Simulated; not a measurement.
# Geometry relaxation of Al₁₂O (part 1 of 2)

Al₁₂O (slab, 13 atoms in the cell), computed with DFT PBE, scalar-relativistic, plane waves, PAW, PAW set soft_1, no spin polarisation.

The structure derives from an entry of the Crystallography Open Database. The input holds or restrains some coordinates. Figures and captions count atoms from 1; the log counts them from 0 in places.

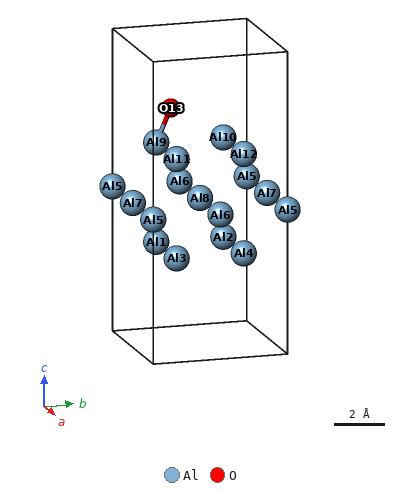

*The starting structure (ball-and-stick view of the cell of the calculation, with the vacuum cut short, seen slightly off an axis; atoms are numbered from 1 in the order of the input).*

The input
```yaml
crystal:
  lattice:
    - [5.7135165838, 0.0, 0.0]
    - [0.0, 5.7135165838, 0.0]
    - [0.0, 0.0, 19.6746954361]
  atoms:
    - { symbol: Al, position: [0.25, 0.25, 0.203306832] }
    - { symbol: Al, position: [0.25, 0.75, 0.203306832] }
    - { symbol: Al, position: [0.75, 0.25, 0.203306832] }
    - { symbol: Al, position: [0.75, 0.75, 0.203306832] }
    - { symbol: Al, position: [0.0, 0.0, 0.3092728611] }
    - { symbol: Al, position: [0.0, 0.5, 0.3092728611] }
    - { symbol: Al, position: [0.5, 0.0, 0.3092728611] }
    - { symbol: Al, position: [0.5, 0.5, 0.3092728611] }
    - { symbol: Al, position: [0.25, 0.25, 0.415492858] }
    - { symbol: Al, position: [0.25, 0.75, 0.415492858] }
    - { symbol: Al, position: [0.75, 0.25, 0.415492858] }
    - { symbol: Al, position: [0.75, 0.75, 0.415492858] }
    - { symbol: O, position: [0.3333333333, 0.3333333333, 0.4932686175] }
basis:
  ecutwfc: 420
kpoints:
  mp_grid: { grid: [5, 5, 1] }
hamiltonian:
  xc: pbe
  pseudopotentials: { kind: paw, paw: { folder: soft_1 } }
scf:
  occupations: { method: gaussian, width: 0.1 }
output:
  forces: true
  eigenvalues: true
relax:
  adjacent_minimum: "off"
  f_tol: 0.025
  max_steps: 16
  constraints:
    - { sites: [0, 1, 2, 3, 4, 5, 6, 7, 8, 9, 10, 11] }
    - { sites: [12], fix: xy }
efield:
  axis: 3
  dipole_correction: true
  ramp_width: 0.04
```

Run on 1 thread of AMD EPYC (Zen 3), 32 GiB of memory available, shared host.

Command:
```bash
dft run input.yaml --threads 1 --pin off --max-ram 3072MiB --backend cpu --events-out ev --progress --plain --runs-dir out
```

Output
```
Engine: dft, x86_64-unknown-linux-gnu
Pseudopotentials: kind: paw
Pseudopotential: Al, paw, valence charge 3, recommended cutoff 420 eV (normal), [file]
Pseudopotential: O, paw, valence charge 6, recommended cutoff 420 eV (normal), [file]
Functional definition: PBE
  parameter kappa = 0.804
  parameter beta = 0.06672455060314922
  exchange = pbe_x(kappa = kappa, mu = beta*pi^2/3)
  correlation = pbe_c(beta = beta)
Crystal: 13 atoms, lattice volume = 642.266 Å³
Basis set: ecut = 420 eV, 12653 PW (Γ), exchange–correlation on 80×80×270 points (8 copies of the dense FFT grid, shifted against one another)
Bands: 34, of which v1, the nominal top of the filled ones, is band 21 counted from 1 (20 counted from 0)
Symmetry: 2 space group operations
Space group: Cm (ITA 8), of the structure as read, at distance tolerance 8.6e-5 Å
k-points: 9 of 25 (time reversal used)
Non-local potential: Al, projectors of the file, l = 0: 2, l = 1: 2, l = 2: 1
Non-local potential: O, projectors of the file, l = 0: 2, l = 1: 2, l = 2: 1
PAW form: soft (Blöchl's): semilocal exchange-correlation on the pseudo side does not see the compensation charge
PAW one-centre angular grid: Al, 110 points (default); XC on 64 Gauss nodes
PAW one-centre angular grid: O, 110 points (default); XC on 64 Gauss nodes
Initial density: superposition of atomic densities (neutral atoms: chi_scale 0, normalization atom)
Initial wavefunctions: pseudopotential atomic-orbital guess
Functional: x = pbe(κ = 0.804, μ = 0.2195149727645171), c = pbe(β = 0.06672455060314922)
SCF iter   1: F=—  HF=-7017.637189 eV  |F-HF|=—  |Δ(HF+E_count)|=         —  Δρ=4.12e-2  dr2=2.10e1  ethr=3.10e-3  p=0.000 e·Å  D=3.93e-8 V/Å  ΔV_dip=-0.00 eV  dr2_dipole=2.74e0  V_vac-E_F(+/−)=6.36/6.36 eV  ⟨swp⟩=9.7  Hψ=1928  notcnv=0
efield: sawtooth ramp at fractional position 0.8283 (placed from the atoms, in the widest stretch of the axis that holds none; the zero of the levels goes with the place), width 0.0400; the density the first Hamiltonian is built on has a dipole p = 0.000 e·Å; the dipole correction subtracts the counter field D = 3.93e-8 V/Å, which shifts the + side's vacuum level by -0.00 eV against the − side's; the planar-averaged density in the ramp window peaks in size at 1.9e-7 e/Å³
preconditioner: auto → LDOS  [metal: Δε(μ)=0.014 eV  Ē_g=6.424 eV  σ=0.100 eV  W_gap=0.08  n_scr=66 (ndim 8)  ℏωp=9.3 eV  f_vac=0.503  D(μ)=6.67/eV (n_scr^D=28)  β→1.0]
SCF iter   2: F=—  HF=-7014.516663 eV  |F-HF|=—  |Δ(HF+E_count)|=    3.12e0  Δρ=4.83e-2  dr2=2.12e1  ethr=3.10e-3  p=-0.244 e·Å  D=-6.89e-2 V/Å  ΔV_dip=1.36 eV  dr2_dipole=2.03e0  V_vac-E_F(+/−)=5.71/4.35 eV  ⟨swp⟩=4.0  Hψ=936  notcnv=0  defer=51
SCF iter   3: F=—  HF=-7013.256642 eV  |F-HF|=—  |Δ(HF+E_count)|=    1.26e0  Δρ=1.03e-2  dr2=1.82e0  ethr=3.10e-3  p=-0.183 e·Å  D=-5.14e-2 V/Å  ΔV_dip=1.01 eV  dr2_dipole=3.57e-1  V_vac-E_F(+/−)=5.89/4.88 eV  ⟨swp⟩=3.0  Hψ=709  notcnv=0  defer=48
SCF iter   4: F=—  HF=-7013.016011 eV  |F-HF|=—  |Δ(HF+E_count)|=   2.41e-1  Δρ=4.09e-3  dr2=1.94e-1  ethr=3.10e-3  p=-0.261 e·Å  D=-7.35e-2 V/Å  ΔV_dip=1.45 eV  dr2_dipole=3.08e-2  V_vac-E_F(+/−)=6.03/4.58 eV  ⟨swp⟩=1.4  Hψ=378  notcnv=0  defer=48
SCF iter   5: F=—  HF=-7012.996932 eV  |F-HF|=—  |Δ(HF+E_count)|=   1.91e-2  Δρ=8.14e-4  dr2=6.96e-3  ethr=4.61e-4  p=-0.295 e·Å  D=-8.30e-2 V/Å  ΔV_dip=1.63 eV  dr2_dipole=4.24e-4  V_vac-E_F(+/−)=6.06/4.43 eV  ⟨swp⟩=2.0  Hψ=385  notcnv=0  defer=54
SCF iter   6: F=—  HF=-7012.997340 eV  |F-HF|=—  |Δ(HF+E_count)|=   4.08e-4  Δρ=1.83e-4  dr2=8.02e-4  ethr=1.66e-5  p=-0.302 e·Å  D=-8.50e-2 V/Å  ΔV_dip=1.67 eV  dr2_dipole=1.54e-4  V_vac-E_F(+/−)=6.08/4.40 eV  ⟨swp⟩=2.1  Hψ=470  notcnv=0  defer=54
SCF iter   7: F=—  HF=-7012.997328 eV  |F-HF|=—  |Δ(HF+E_count)|=   1.27e-5  Δρ=7.40e-5  dr2=1.03e-4  ethr=1.91e-6  p=-0.302 e·Å  D=-8.51e-2 V/Å  ΔV_dip=1.67 eV  dr2_dipole=4.78e-6  V_vac-E_F(+/−)=6.08/4.40 eV  ⟨swp⟩=2.3  Hψ=408  notcnv=0  defer=54
SCF iter   8: F=-7012.997315 eV  HF=-7012.997323 eV  |F-HF|=7.69e-6  |Δ(HF+E_count)|=   4.93e-6  Δρ=2.48e-5  dr2=1.21e-5  ethr=3.72e-8  p=-0.303 e·Å  D=-8.53e-2 V/Å  ΔV_dip=1.68 eV  dr2_dipole=1.80e-7  V_vac-E_F(+/−)=6.07/4.40 eV  ⟨swp⟩=18.2  Hψ=2402  notcnv=0
SCF 1 converged in 8 iterations: F = -7012.997315 eV  dr2 = 1.21e-5
  greatest PAW one-centre occupation: 0.876 electrons in one spin orbital (limit 2), on the O atom at site 12 (counted from 0), in its partial waves of l = 0
relax step   1: F+E_penalty+E_count = -7012.99731497 eV  Δ(F+E_penalty+E_count) = +0.000e0 eV  max|allowed force component| = 3.111e-1 eV/Å  Δτ_max = 0.0000 Å  (8 SCF iters, dr2 threshold 1.56e-5 eV, accepted)
Initial density: handed on by an earlier stage of this run
Initial wavefunctions: those handed on with the density
iter 1 solved again at ethr=1.55e-6 eV; its pass at ethr=3.10e-3 eV (dr2=6.52e-4 eV) is discarded
SCF iter   1: F=—  HF=-7012.998841 eV  |F-HF|=—  |Δ(HF+E_count)|=         —  Δρ=2.80e-4  dr2=5.85e-4  ethr=1.55e-6  p=-0.303 e·Å  D=-8.53e-2 V/Å  ΔV_dip=1.68 eV  dr2_dipole=2.11e-5  V_vac-E_F(+/−)=6.08/4.40 eV  ⟨swp⟩=2.0  Hψ=851  notcnv=0
efield: sawtooth ramp at fractional position 0.8283 (handed on by an earlier solve), width 0.0400; the density the first Hamiltonian is built on has a dipole p = -0.303 e·Å; the dipole correction subtracts the counter field D = -8.53e-2 V/Å, which shifts the + side's vacuum level by +1.68 eV against the − side's; the planar-averaged density in the ramp window peaks in size at 1.6e-6 e/Å³
preconditioner: auto → LDOS  [metal: Δε(μ)=0.007 eV  Ē_g=5.820 eV  σ=0.100 eV  W_gap=0.04  n_scr=66 (ndim 8)  ℏωp=9.3 eV  f_vac=0.527  D(μ)=10.94/eV (n_scr^D=66)  β→1.0]
SCF iter   2: F=—  HF=-7012.998609 eV  |F-HF|=—  |Δ(HF+E_count)|=   2.32e-4  Δρ=8.99e-5  dr2=7.92e-5  ethr=1.39e-6  p=-0.301 e·Å  D=-8.48e-2 V/Å  ΔV_dip=1.67 eV  dr2_dipole=7.95e-6  V_vac-E_F(+/−)=6.07/4.40 eV  ⟨swp⟩=2.0  Hψ=416  notcnv=0
SCF iter   3: F=—  HF=-7012.998639 eV  |F-HF|=—  |Δ(HF+E_count)|=   3.00e-5  Δρ=3.86e-5  dr2=1.96e-5  ethr=1.89e-7  p=-0.301 e·Å  D=-8.48e-2 V/Å  ΔV_dip=1.67 eV  dr2_dipole=2.69e-6  V_vac-E_F(+/−)=6.07/4.40 eV  ⟨swp⟩=2.4  Hψ=381  notcnv=0
SCF iter   4: F=-7012.998640 eV  HF=-7012.998641 eV  |F-HF|=9.03e-7  |Δ(HF+E_count)|=   1.80e-6  Δρ=1.02e-5  dr2=1.34e-6  ethr=1.44e-8  p=-0.301 e·Å  D=-8.48e-2 V/Å  ΔV_dip=1.67 eV  dr2_dipole=3.31e-7  V_vac-E_F(+/−)=6.07/4.40 eV  ⟨swp⟩=10.3  Hψ=1582  notcnv=0
SCF 2 converged in 4 iterations: F = -7012.998640 eV  dr2 = 1.34e-6
relax step   2: F+E_penalty+E_count = -7012.99864036 eV  Δ(F+E_penalty+E_count) = -1.325e-3 eV  max|allowed force component| = 1.744e-1 eV/Å  Δτ_max = 0.0054 Å  (4 SCF iters, dr2 threshold 6.05e-6 eV, accepted)
SCF iter   1: F=—  HF=-7012.999505 eV  |F-HF|=—  |Δ(HF+E_count)|=         —  Δρ=3.73e-4  dr2=1.03e-3  ethr=2.23e-5  p=-0.301 e·Å  D=-8.48e-2 V/Å  ΔV_dip=1.67 eV  dr2_dipole=4.60e-5  V_vac-E_F(+/−)=6.07/4.40 eV  ⟨swp⟩=2.1  Hψ=518  notcnv=0
efield: sawtooth ramp at fractional position 0.8283 (handed on by an earlier solve), width 0.0400; the density the first Hamiltonian is built on has a dipole p = -0.301 e·Å; the dipole correction subtracts the counter field D = -8.48e-2 V/Å, which shifts the + side's vacuum level by +1.67 eV against the − side's; the planar-averaged density in the ramp window peaks in size at 1.6e-6 e/Å³
preconditioner: auto → LDOS  [metal: Δε(μ)=0.008 eV  Ē_g=5.823 eV  σ=0.100 eV  W_gap=0.04  n_scr=66 (ndim 8)  ℏωp=9.3 eV  f_vac=0.527  D(μ)=10.94/eV (n_scr^D=66)  β→1.0]
SCF iter   2: F=—  HF=-7012.999195 eV  |F-HF|=—  |Δ(HF+E_count)|=   3.10e-4  Δρ=1.12e-4  dr2=1.33e-4  ethr=2.46e-6  p=-0.299 e·Å  D=-8.42e-2 V/Å  ΔV_dip=1.66 eV  dr2_dipole=2.13e-5  V_vac-E_F(+/−)=6.06/4.40 eV  ⟨swp⟩=2.0  Hψ=539  notcnv=0
SCF iter   3: F=—  HF=-7012.999226 eV  |F-HF|=—  |Δ(HF+E_count)|=   3.09e-5  Δρ=4.97e-5  dr2=3.64e-5  ethr=3.18e-7  p=-0.299 e·Å  D=-8.43e-2 V/Å  ΔV_dip=1.66 eV  dr2_dipole=6.65e-6  V_vac-E_F(+/−)=6.06/4.40 eV  ⟨swp⟩=2.2  Hψ=382  notcnv=0
SCF iter   4: F=—  HF=-7012.999227 eV  |F-HF|=—  |Δ(HF+E_count)|=   6.60e-7  Δρ=1.48e-5  dr2=3.01e-6  ethr=8.67e-8  p=-0.299 e·Å  D=-8.43e-2 V/Å  ΔV_dip=1.66 eV  dr2_dipole=8.54e-7  V_vac-E_F(+/−)=6.06/4.40 eV  ⟨swp⟩=2.4  Hψ=388  notcnv=0
SCF iter   5: F=-7012.999227 eV  HF=-7012.999227 eV  |F-HF|=1.07e-8  |Δ(HF+E_count)|=   4.39e-7  Δρ=3.23e-6  dr2=1.89e-7  ethr=4.52e-9  p=-0.299 e·Å  D=-8.43e-2 V/Å  ΔV_dip=1.66 eV  dr2_dipole=5.81e-8  V_vac-E_F(+/−)=6.06/4.40 eV  ⟨swp⟩=11.1  Hψ=1561  notcnv=0
SCF 3 converged in 5 iterations: F = -7012.999227 eV  dr2 = 1.89e-7
relax step   3: F+E_penalty+E_count = -7012.99922702 eV  Δ(F+E_penalty+E_count) = -5.867e-4 eV  max|allowed force component| = 4.651e-3 eV/Å  Δτ_max = 0.0069 Å  (5 SCF iters, dr2 threshold 1.90e-6 eV, accepted)
iter 1 solved again at ethr=4.49e-10 eV; its pass at ethr=3.10e-3 eV (dr2=1.89e-7 eV) is discarded
SCF iter   1: F=—  HF=-7012.999318 eV  |F-HF|=—  |Δ(HF+E_count)|=         —  Δρ=3.40e-6  dr2=1.90e-7  ethr=4.49e-10  p=-0.299 e·Å  D=-8.43e-2 V/Å  ΔV_dip=1.66 eV  dr2_dipole=5.36e-8  V_vac-E_F(+/−)=6.06/4.40 eV  ⟨swp⟩=1.0  Hψ=828  notcnv=0
efield: sawtooth ramp at fractional position 0.8283 (handed on by an earlier solve), width 0.0400; the density the first Hamiltonian is built on has a dipole p = -0.299 e·Å; the dipole correction subtracts the counter field D = -8.43e-2 V/Å, which shifts the + side's vacuum level by +1.66 eV against the − side's; the planar-averaged density in the ramp window peaks in size at 1.5e-6 e/Å³
preconditioner: auto → LDOS  [metal: Δε(μ)=0.007 eV  Ē_g=5.821 eV  σ=0.100 eV  W_gap=0.04  n_scr=66 (ndim 8)  ℏωp=9.3 eV  f_vac=0.527  D(μ)=10.92/eV (n_scr^D=66)  β→1.0]
SCF iter   2: F=-7012.999227 eV  HF=-7012.999227 eV  |F-HF|=5.69e-9  |Δ(HF+E_count)|=   9.06e-5  Δρ=2.14e-6  dr2=6.14e-8  ethr=2.38e-10  p=-0.299 e·Å  D=-8.43e-2 V/Å  ΔV_dip=1.66 eV  dr2_dipole=1.57e-8  V_vac-E_F(+/−)=6.06/4.40 eV  ⟨swp⟩=4.9  Hψ=1346  notcnv=0
SCF 4 converged in 2 iterations: F = -7012.999227 eV  dr2 = 6.14e-8
relax step   4: F+E_penalty+E_count = -7012.99922714 eV  Δ(F+E_penalty+E_count) = -1.245e-7 eV  max|allowed force component| = 4.598e-3 eV/Å  Δτ_max = 0.0000 Å  (2 SCF iters, accepted)
```

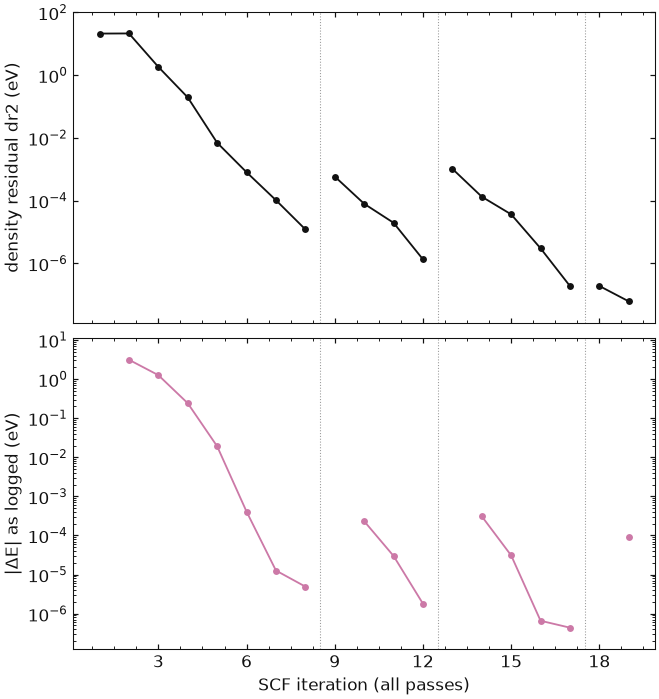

*Convergence of the self-consistent field: density residual dr2 and size of the energy change against the SCF iteration. The dotted lines part the SCF passes of the relaxation: geometry steps, rejected trials and re-solves on a re-selected basis.*

The passes take 8, 4, 5 and 2 iterations.
